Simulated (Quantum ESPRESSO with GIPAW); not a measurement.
# AlPO4: how strain moves the 27Al line

GIPAW runs (PBEsol, plane-wave PAW from pslibrary 1.0.0 recipes, cutoffs 55 and 330 Ry, one 4×4×3 mesh for all shielding runs; Quantum ESPRESSO with GIPAW, a patched development version; no spin-orbit coupling, no macroscopic shape term) on AlPO4, space group P6_3mc before straining. The cell below is strained along the z axis of the cell given, with the other two held, and the atoms are relaxed in pw.x at each strain, zero included.

```xyz
12
Lattice="5.0976 0.0000 0.0000 -2.5488 4.4147 0.0000 0.0000 0.0000 8.3441" Properties=species:S:1:pos:R:3 pbc="T T T"
P     2.5488    1.4716    7.8171
P     0.0000    2.9431    3.6450
Al    2.5488    1.4716    4.6920
Al    0.0000    2.9431    0.5200
O     0.0000    4.3398    4.1400
O     3.7583    2.1699    8.3120
O     1.2095    2.2448    4.1400
O     2.5488    0.0749    8.3120
O    -1.2095    2.2448    4.1400
O     1.3393    2.1699    8.3120
O     2.5488    1.4716    6.3346
O     0.0000    2.9431    2.1626
```

The cell is an entry of the Crystallography Open Database; it need not be the form that is stable at ambient conditions.

The bonds are those of Al (atom 3; AlO4). One row is withheld.

| strain (%) | mean bond (Å) | σ_iso P (ppm) | σ_iso Al (ppm) | σ_iso O(1) (ppm) | σ_iso O(2) (ppm) | span Al (ppm) |
| --- | --- | --- | --- | --- | --- | --- |
| -2 | 1.6293 | 342.37 | 502.36 | 206.21 | 201.48 | 8.1 |
| -1.5 | 1.6324 | 342.05 | 503.36 | 205.83 | 202.10 | 5.6 |
| -1 | 1.6356 | 341.72 | 504.38 | 205.41 | 202.69 | 3.1 |
| 0 | 1.6422 | 341.00 | 506.42 | 204.47 | 203.75 | 1.0 |
| +0.5 | 1.6456 | ? | ? | ? | ? | ? |
| +1 | 1.6491 | 340.26 | 508.52 | 203.44 | 204.70 | 5.0 |
| +2 | 1.6561 | 339.43 | 510.62 | 202.28 | 205.47 | 8.4 |

**Task.** Fit σ_iso of Al against strain, judge whether a straight line is enough, and predict the withheld row at +0.5 %.

1. With n = 6: Σx = -1.500, Σy = 3035.66, Σx² = 12.2500, Σxy = -734.380.

2. Slope b = (nΣxy − ΣxΣy)/(nΣx² − (Σx)²) = 2.07 ppm per %, intercept a = (Σy − bΣx)/n = 506.46 ppm.

3. Residuals (run less line), in the order of the table: +0.03, -0.00, -0.01, -0.04, -0.01, +0.03 ppm. They bend in one sense; the largest is 0.5 % of the range of σ, so a line serves for most purposes and a parabola takes up the rest: σ = 506.43 + 2.067 x + 0.016 x², with residuals of 0.01 ppm or less.

4. At +0.5 % (inside the fitted range) the line gives 507.49 ppm and the parabola 507.47 ppm.

5. The run gives:

| strain (%) | mean bond (Å) | σ_iso P (ppm) | σ_iso Al (ppm) | σ_iso O(1) (ppm) | σ_iso O(2) (ppm) | span Al (ppm) |
| --- | --- | --- | --- | --- | --- | --- |
| +0.5 | 1.6456 | 340.64 | 507.47 | 203.97 | 204.24 | 3.2 |

Prediction less run: the line misses by +0.02 ppm, the parabola hits it to the digits shown. By the parabola, a strain of +1 % changes σ of Al by +2.08 ppm and one of −1 % by -2.05 ppm; the mean slope is +2.07 ppm per %, or 3.1 ppm for 0.01 Å of mean bond length. The shift moves the opposite way, scaled by the slope of a reference line. Over the table σ of P goes from 342.37 to 339.43 ppm. Over the table σ of O(1) goes from 206.21 to 202.28 ppm. Over the table σ of O(2) goes from 201.48 to 205.47 ppm. Zero strain is the database's lattice with relaxed atoms, not this functional's rest cell, and neither cutoff nor mesh was tested for the slopes. The omitted shape term, common to all sites, changes with strain too. This build of gipaw.x prints that it is not audited and that its numbers are no references by themselves. The relaxations ran on cheaper settings and stop at small residual forces, which adds noise that small residuals can't be told from. 27Al is quadrupolar, so a real line also moves with the field gradient, which is not computed here. pw.x warned of eigenvalues not converged in some cycles of these runs, which then met the threshold.

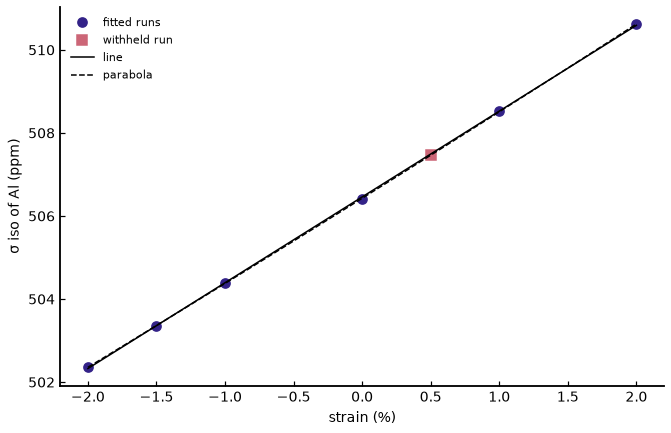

σ_iso of Al against strain.

Measured cost of this study's runs, whether or not they are used above (PBEsol, AlPO4, 12 atoms, k-mesh 4×4×3, cutoff 55 Ry), all on 4 MPI ranks of Intel Xeon 6975P-C (Granite Rapids), shared host:

| program | run | runs | wall time |
| --- | --- | --- | --- |
| Quantum ESPRESSO's pw.x | SCF | 7 | 62 s to 2.1 min each |
| Quantum ESPRESSO's gipaw.x | NMR shieldings | 7 | 3.7 to 3.9 min each |

Each time is that of one step. Some steps read the files of earlier runs, which need not all be listed here.

[Banner, clock, file and message-heading lines were taken out of the pw.x and gipaw.x logs.]

[Logs are printed without paths, hosts, clocks, repeated set-up lines and the standing remarks that a program may print on its own settings, such as how far it seeks lower states.]

[Hosts, paths, dates, database ids (printed as entryN), source tags and the programs' standing remarks are cut or masked in the printed files.]

[This study's Quantum ESPRESSO runs used a patched development version (8.0dev).]
